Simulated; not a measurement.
**Single-point calculation, with input and output: W2N3**

System: W2N3 (P6₃/mmc, 10 atoms in the cell).
Method: DFT, PBE, dispersion d3bj, plane waves, PAW, no spin polarisation.

The structure derives from a Materials Project entry. Some settings of this run were made unusual or wrong on purpose. Figures and captions count atoms from 1; the log counts them from 0 in places.

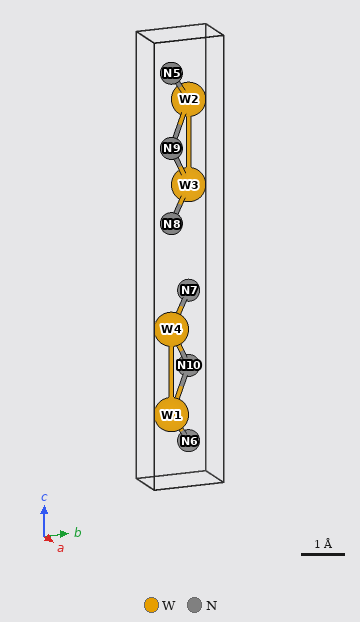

The structure (ball-and-stick view of the cell of the calculation, seen slightly off an axis; atoms are numbered from 1 in the order of the input).

Input file:
```yaml
crystal:
  lattice:
    - [2.18839036, 0.0, 0.0]
    - [-1.09419518, 1.89520164, 0.0]
    - [0.0, 0.0, 10.71319619]
  atoms:
    - { symbol: W, position: [0.6666666667, 0.3333333333, 0.1546446963] }
    - { symbol: W, position: [0.3333333333, 0.6666666667, 0.8453553037] }
    - { symbol: W, position: [0.3333333333, 0.6666666667, 0.6546446963] }
    - { symbol: W, position: [0.6666666667, 0.3333333333, 0.3453553037] }
    - { symbol: "N", position: [0.6666666667, 0.3333333333, 0.9182231591] }
    - { symbol: "N", position: [0.3333333333, 0.6666666667, 0.0817768409] }
    - { symbol: "N", position: [0.3333333333, 0.6666666667, 0.4182231591] }
    - { symbol: "N", position: [0.6666666667, 0.3333333333, 0.5817768409] }
    - { symbol: "N", position: [0.6666666667, 0.3333333333, 0.75] }
    - { symbol: "N", position: [0.3333333333, 0.6666666667, 0.25] }
basis:
  ecutwfc: 420
kpoints:
  mp_grid: { grid: [18, 18, 4] }
hamiltonian:
  xc: pbe
  dispersion: d3bj
scf:
  occupations: { method: gaussian, width: 0.15 }
  max_iter: 100
output:
  forces: true
  eigenvalues: true
  stress: true
```

Machine: 2 threads of Intel Xeon @ 2.50GHz (Skylake/Cascade Lake), 189 GiB of memory available, shared host.

Command:
```bash
dft run input.yaml --threads 2 --pin off --max-ram 5120MiB --backend cpu --events-out ev --progress --plain --runs-dir out
```

Output:
```
Engine: dft, x86_64-unknown-linux-gnu
Pseudopotentials: kind: paw
Pseudopotential: W, paw, valence charge 14, recommended cutoff 420 eV (normal), W.paw
Pseudopotential: N, paw, valence charge 5, recommended cutoff 420 eV (normal), N.paw
Functional definition: PBE
  parameter kappa = 0.804
  parameter beta = 0.06672455060314922
  exchange = pbe_x(kappa = kappa, mu = beta*pi^2/3)
  correlation = pbe_c(beta = beta)
Crystal: 10 atoms, lattice volume = 44.432 Å³
Basis set: ecut = 420 eV, 863 PW (Γ), exchange–correlation on 30×30×144 points (8 copies of the dense FFT grid, shifted against one another)
Bands: 53, of which v1, the nominal top of the filled ones, is band 43 counted from 1 (42 counted from 0)
Symmetry: 24 space group operations
Space group: P63/mmc (ITA 194), of the structure as read, at distance tolerance 3.5e-5 Å
k-points: 111 of 1296
Non-local potential: W, projectors of the file, l = 0: 3, l = 1: 2, l = 2: 2, l = 3: 1
Non-local potential: N, projectors of the file, l = 0: 2, l = 1: 2, l = 2: 1
PAW form: soft (Blöchl's): semilocal exchange-correlation on the pseudo side does not see the compensation charge
PAW one-centre angular grid: W, 590 points (default); XC on 64 Gauss nodes
PAW one-centre angular grid: N, 110 points (default); XC on 64 Gauss nodes
Initial density: superposition of atomic densities (neutral atoms: chi_scale 0, normalization atom), corrected by the library's trained network
Initial wavefunctions: pseudopotential atomic-orbital guess
Functional: x = pbe(κ = 0.804, μ = 0.2195149727645171), c = pbe(β = 0.06672455060314922)
SCF iter   1: F=—  HF=-43705.611368 eV  |F-HF|=—  |Δ(HF+E_count)|=         —  Δρ=3.64e-1  dr2=1.99e2  ethr=1.77e-3  ⟨swp⟩=8.1  Hψ=31007  notcnv=0  defer=140
preconditioner: auto → Kerker (q_TF=auto, 3.046 Å⁻¹)  [metal: Δε(μ)=0.023 eV  Ē_g=28.295 eV  σ=0.150 eV  W_gap=0.08  n_scr=10 (ndim 8)  ℏωp=49.2 eV  f_vac=0.000  D(μ)=2.01/eV (n_scr^D=8)]
SCF iter   2: F=—  HF=-43683.375651 eV  |F-HF|=—  |Δ(HF+E_count)|=    2.22e1  Δρ=1.99e-1  dr2=7.43e1  ethr=1.77e-3  ⟨swp⟩=5.9  Hψ=18966  notcnv=0  defer=346
SCF iter   3: F=—  HF=-43669.362352 eV  |F-HF|=—  |Δ(HF+E_count)|=    1.40e1  Δρ=5.41e-2  dr2=4.64e0  ethr=1.77e-3  ⟨swp⟩=6.7  Hψ=19071  notcnv=0  defer=413
SCF iter   4: F=—  HF=-43668.417008 eV  |F-HF|=—  |Δ(HF+E_count)|=   9.45e-1  Δρ=2.07e-2  dr2=2.77e-1  ethr=1.77e-3  ⟨swp⟩=5.5  Hψ=13746  notcnv=0  defer=402
SCF iter   5: F=—  HF=-43668.404208 eV  |F-HF|=—  |Δ(HF+E_count)|=   1.28e-2  Δρ=5.65e-3  dr2=1.02e-2  ethr=3.22e-4  ⟨swp⟩=2.8  Hψ=10824  notcnv=0  defer=404
SCF iter   6: F=—  HF=-43668.409148 eV  |F-HF|=—  |Δ(HF+E_count)|=   4.94e-3  Δρ=1.50e-3  dr2=7.24e-4  ethr=1.19e-5  ⟨swp⟩=2.9  Hψ=11752  notcnv=0  defer=404
SCF iter   7: F=—  HF=-43668.409435 eV  |F-HF|=—  |Δ(HF+E_count)|=   2.87e-4  Δρ=4.10e-4  dr2=5.95e-5  ethr=8.42e-7  ⟨swp⟩=3.3  Hψ=11353  notcnv=0  defer=404
SCF iter   8: F=—  HF=-43668.409221 eV  |F-HF|=—  |Δ(HF+E_count)|=   2.14e-4  Δρ=7.41e-5  dr2=1.51e-6  ethr=6.92e-8  ⟨swp⟩=3.1  Hψ=10772  notcnv=0  defer=404
SCF iter   9: F=-43668.409222 eV  HF=-43668.409222 eV  |F-HF|=1.09e-10  |Δ(HF+E_count)|=   3.49e-7  Δρ=1.30e-5  dr2=4.72e-8  ethr=1.16e-10  ⟨swp⟩=19.5  Hψ=48845  notcnv=0
SCF 1 converged in 9 iterations: F = -43668.409222 eV  dr2 = 4.72e-8
  greatest PAW one-centre occupation: 1.004 electrons in one spin orbital (limit 2), on the W atom at site 3 (counted from 0), in its partial waves of l = 1
```

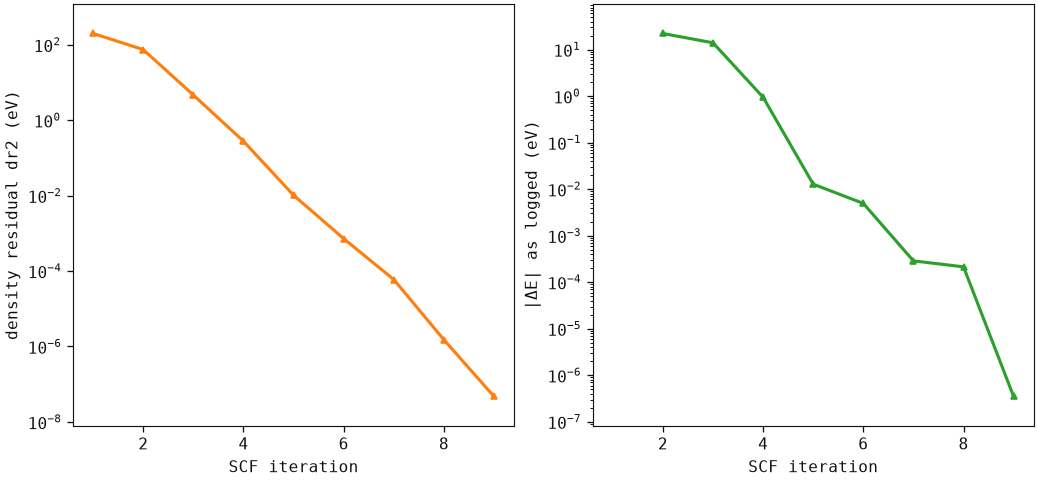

Convergence of the self-consistent field: density residual dr2 and size of the energy change against the SCF iteration. The residual falls at every step.

```
SCF converged after 9 iterations
Free energy (F): -43668.409222 eV
Harris-Foulkes:  -43668.409222 eV  (|F-HF|=1.09e-10)
Internal energy: -43668.391565 eV  (E = F + TS)
E sigma→0 (E₀):  -43668.400393 eV
Entropy (-TS):   -0.017657 eV (-1.766 meV/atom)
Fermi energy:    45.090086 eV
--- Per-component energies (eV) ---
  E_band       = 1556.456033
  E_kinetic    = 3233.654131
  E_local      = -2644.103755  (includes V_loc(G=0)·N_el)
  E_nonlocal   = 421.387598
  E_hartree    = 1427.640323
  E_xc         = -1563.721690
  E_vxc        = -1589.615594  (∫ρ·V_xc dr)
  E_paw        = -35109.271108  (= ΣΔE_a)
  E_vpaw       = -720.145626  (= ΣTr[D̂ρ^β])
  E_aug_tail   = 0.000366  (compensation charges beyond the density's cutoff)
  E_ewald      = -9425.351860
  E_disp       = -8.625570  (pairwise vdW)
  E_smearing   = -0.017657  (= −TS)
  E_closure    = 0.000000  (closes the sum)
  Σ components = -43668.409222   (vs F -43668.409222, Δ=0.00e0)
--- Forces (eV/Å), atoms counted from 1 ---
  atom   1  W      0.00000000    -0.00000000    -5.76574264
  atom   2  W      0.00000000    -0.00000000     5.76574264
  atom   3  W     -0.00000000    -0.00000000    -5.76574264
  atom   4  W      0.00000000    -0.00000000     5.76574264
  atom   5  N     -0.00000000     0.00000000    54.40899972
  atom   6  N      0.00000000    -0.00000000   -54.40899972
  atom   7  N      0.00000000     0.00000000    54.40899972
  atom   8  N     -0.00000000     0.00000000   -54.40899972
  atom   9  N      0.00000000     0.00000000     0.00000000
  atom  10  N     -0.00000000    -0.00000000     0.00000000
  max |Σ_I F_I| component: 1.42e-14 eV/Å
--- Stress (GPa, compression-positive) ---
     1890.217999      -0.000000      -0.000000
        0.000000    1890.217999       0.000000
       -0.000000       0.000000    1720.073225
  P = ⅓ Tr σ = 1833.5031 GPa (18335.031 kbar)
--- Band table (eV; the first three rows and the last of 111) ---
  k-point 0: bands = ["-33.8255", "-33.8220", "-32.9370", "-32.9329", "-3.2011", "-3.1050", "2.3578", "2.5739", "5.4136", "5.4136", "5.4184", "5.4184", "6.1768", "6.1768", "6.1823", "6.1823", "20.2115", "20.8150", "23.7848", "24.1575", "26.2214", "27.8241", "30.1097", "30.1097", "30.1110", "30.1110", "30.2565", "32.2043", "32.5400", "32.5400", "32.6307", "32.6307", "34.1402", "34.2819", "34.2819", "34.4843", "34.4843", "35.5322", "41.3329", "41.8150", "43.5887", "44.8542", "44.8542", "45.3284", "45.3284", "45.7946", "48.0178", "48.3381", "48.3381", "48.4058", "48.6029", "48.6029", "49.3087"]
  k-point 1: bands = ["-33.8250", "-33.8226", "-32.9365", "-32.9336", "-3.1875", "-3.1199", "2.3893", "2.5420", "5.4142", "5.4142", "5.4176", "5.4176", "6.1775", "6.1775", "6.1814", "6.1814", "20.2960", "20.7219", "23.8371", "24.0982", "26.3850", "27.4485", "30.1098", "30.1098", "30.1108", "30.1108", "30.7343", "32.0468", "32.5521", "32.5521", "32.6160", "32.6160", "34.2603", "34.3118", "34.3118", "34.4551", "34.4551", "35.2309", "41.3548", "41.6381", "44.0940", "44.9203", "44.9203", "45.2545", "45.2545", "45.5837", "48.0610", "48.3202", "48.3743", "48.3743", "48.5619", "48.5619", "49.5655"]
  k-point 2: bands = ["-33.8239", "-33.8239", "-32.9350", "-32.9350", "-3.1540", "-3.1540", "2.4657", "2.4657", "5.4159", "5.4159", "5.4159", "5.4159", "6.1794", "6.1794", "6.1794", "6.1794", "20.5046", "20.5046", "23.9647", "23.9647", "26.8352", "26.8352", "30.1103", "30.1103", "30.1103", "30.1103", "31.5294", "31.5294", "32.5828", "32.5828", "32.5828", "32.5828", "34.3843", "34.3843", "34.3843", "34.3843", "34.6537", "34.6537", "41.4425", "41.4425", "44.9632", "44.9632", "45.0841", "45.0841", "45.0841", "45.0841", "48.1749", "48.1749", "48.4664", "48.4664", "48.4664", "48.4664", "50.2048"]
  k-point 110: bands = ["-31.5356", "-31.5356", "-30.6944", "-30.6944", "-3.7174", "-3.7174", "-2.6484", "-2.6484", "-1.5984", "-1.5984", "-0.3548", "-0.3548", "0.0521", "0.0521", "5.1410", "5.1410", "19.7831", "19.7831", "23.2745", "23.2745", "26.4900", "26.4900", "30.2384", "30.2384", "31.4007", "31.4007", "32.4213", "32.4213", "32.8862", "32.8862", "36.8238", "36.8238", "38.0045", "38.0045", "39.3626", "39.3626", "40.7951", "40.7951", "41.1368", "41.1368", "42.0488", "42.0488", "43.8492", "43.8492", "44.4680", "44.4680", "49.3206", "49.3206", "54.3387", "54.3387", "57.1646", "57.1646", "59.6365"]
```

Outcome:

- outcome: converged
- space group (tolerance 0.01 Å): P6₃/mmc (194)
- electrons treated: 86
- free energy: −43668.4092 eV
- Fermi energy: 45.090 eV
- gap on the k-point mesh: none (metallic)
- pressure: 1833.50 GPa
- largest force (length of the vector): 54.409 eV/Å
- wall time: 38 s (CPU time 59 s)
- peak memory: 0.5 GiB

Diagnosis:

This input holds a deliberate fault: a lattice far too small (`crystal.lattice`). The atoms are squeezed together and the pressure is enormous. The run converged all the same; its numbers are those of the faulty input and shouldn't be used.
